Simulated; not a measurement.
# LiVO2: what the fields show

Input

```
crystal:
  lattice:
    - [1.41865, 0.8190579594, 4.9244666667]
    - [-1.41865, 0.8190579594, 4.9244666667]
    - [0.0, -1.6381159188, 4.9244666667]
  atoms:
    - { symbol: V, position: [0.5, 0.5, 0.5], spin: 3.5 }
    - { symbol: O, position: [0.7582, 0.7582, 0.7582] }
    - { symbol: O, position: [0.2418, 0.2418, 0.2418] }
    - { symbol: Li, position: [0.0, 0.0, 0.0] }
hamiltonian:
  xc: pbe
  pseudopotentials: { kind: paw }
magnetization:
  spin_polarized: true
kpoints:
  mp_grid: { grid: [11, 11, 11] }
scf:
  occupations: { method: fermi_dirac, width: 0.05 }
output:
  forces: true
  stress: true
  eigenvalues: true
  write_density: true
  write_potential: true
  elf: true
  volumetric_format: npy
```

Run with:

```sh
dft run input.yaml --threads 2 --pin off --max-ram 5120MiB --backend cpu --events-out ev --progress --plain --runs-dir out
```

Below, planes, directions and counts refer to the conventional cell (a = 2.84 Å, b = 2.84 Å, c = 14.77 Å, α = 90.00°, β = 90.00°, γ = 120.00°).

Space group R-3m; not relaxed (largest force 1.4 eV/Å); computed pressure about 10 GPa in this cell; spin-polarised.

Method: Kohn-Sham DFT of a periodic cell, PBE, built-in PAW.

The density is the valence pseudo-density of a PAW calculation; it isn't the true density close to the nuclei.

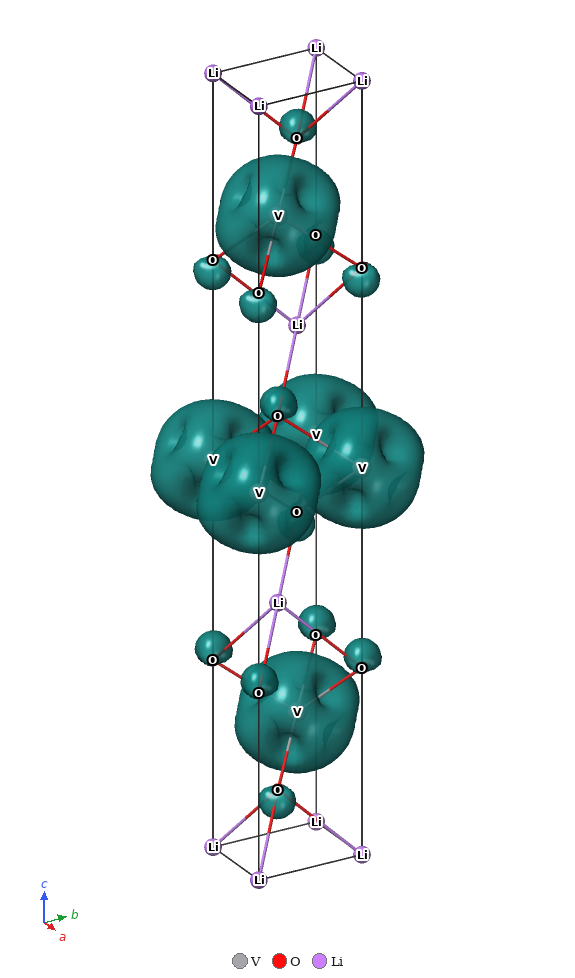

Figure 1. Isosurface of the spin density at +0.04 e/Å³ (teal), seen slightly off an axis. Sticks mark near contacts.

Where is the spin, and how is it ordered?

Answer. The spin density sits on V: +1.0 μB (×3) in one cell of 12 atoms: parallel moments, as they must be, since the calculation's own cell holds one magnetic site. The cell of the calculation (4 atoms) carries 1.4 μB of net spin moment.

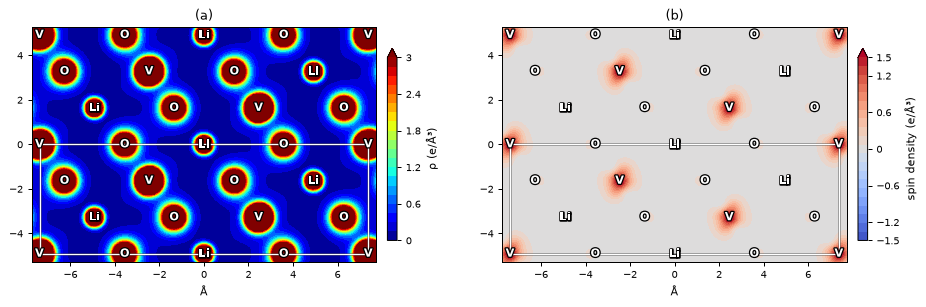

Figure 2. (a) valence electron density; (b) spin density on the (110) plane of the conventional cell.

What does the map show?

Answer. The section cuts through V, O and Li sites.
V–O (1.98 Å): ρ is about 0.63 e/Å³ halfway.
Li–O (2.12 Å): ρ is about 0.24 e/Å³ halfway.
Between the atoms the lowest density in this plane is 0.05 e/Å³.

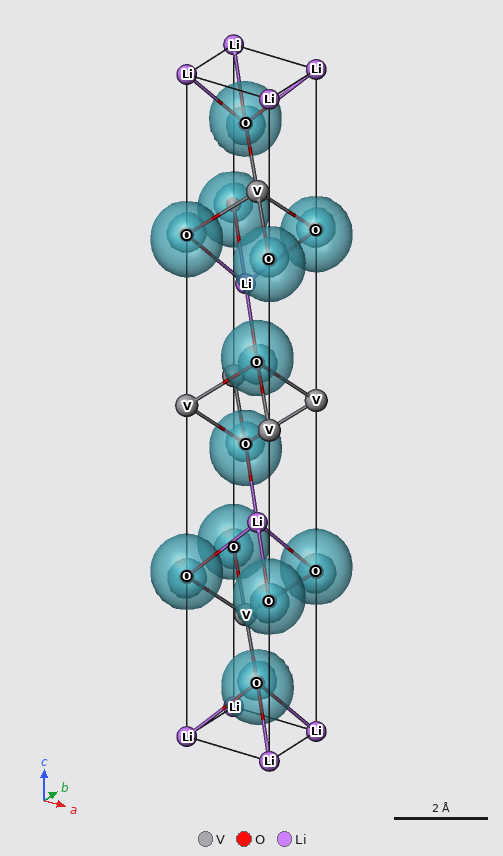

Figure 3. Isosurface of the ELF at 0.75 (cyan), seen slightly off an axis. Core shells and regions of very low density are left out. Sticks mark near contacts.

Where are the electrons localised?

Answer. The ELF exceeds this value in six regions wrapped around O (the valence shell of each), counted in one cell of 12 atoms. Regions shared between cells count once. Profiles from the grid: V–O (1.98 Å): the ELF peaks at about 0.80 in the valence shell of O, 0.6 Å from its nucleus, and is about 0.15 at the midpoint: no localised pair shows between them. Li–O (2.12 Å): the ELF peaks at about 0.85 in the valence shell of O, 0.6 Å from its nucleus, and is about 0.45 at the midpoint.

Does the calculation give a band gap?

Answer. It is metallic or semimetallic at this level of theory: no gap opens; semilocal functionals without U, or without the true magnetic order, often close the gap of such compounds.

Timing: the PBE single point behind this (4 atoms in its input) took 8.8 s of wall time on 2 threads of Arm Neoverse V2, with a peak memory of 0.45 GiB. The host was shared, and the program was a development build.
